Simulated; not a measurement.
# How the lattice of GaAs takes up heat

GaAs, cubic, space group F4̄3m (No. 216); a = 5.665 Å. The phonons behind the curve were computed with r²SCAN from displaced atoms in supercells that cover a 6 × 6 × 6 mesh of wavevectors, at the computed lattice constants.

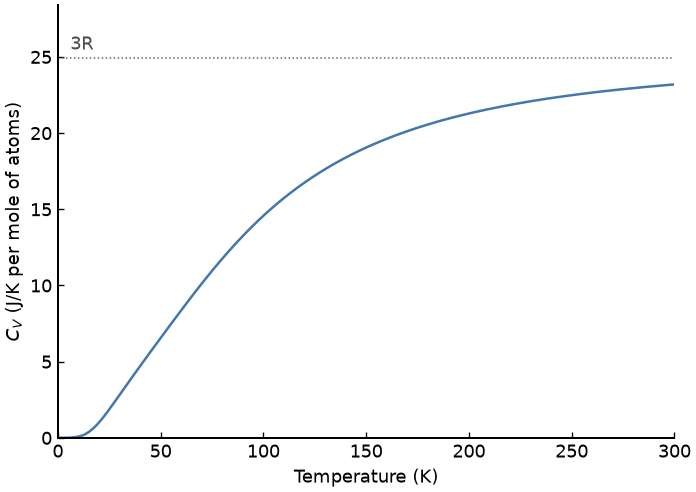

At 300 K the heat capacity is 23.2 J/K per mole of atoms, 93 % of the classical 3R = 24.9. Half of 3R is reached at 85 K and 90 % at 248 K. The highest phonon frequency is 287 cm⁻¹, which corresponds to 413 K: far below that temperature the stiffest modes are hardly excited. The calculation is harmonic and at constant volume, so a measured heat capacity at constant pressure lies somewhat higher at high temperature.

Measured cost: 3.4 min on 1 × NVIDIA GB200 (shared by up to 2 runs) with 18 threads of Arm Neoverse V2, shared host (finite-displacement phonons and thermal conductivity, r2SCAN, GaAs, 2 atoms in the unit cell, k-mesh 6×6×6, cutoff 500 eV, q-mesh 6×6×6, third-order supercell 3×3×3, dense mesh 19×19×19).
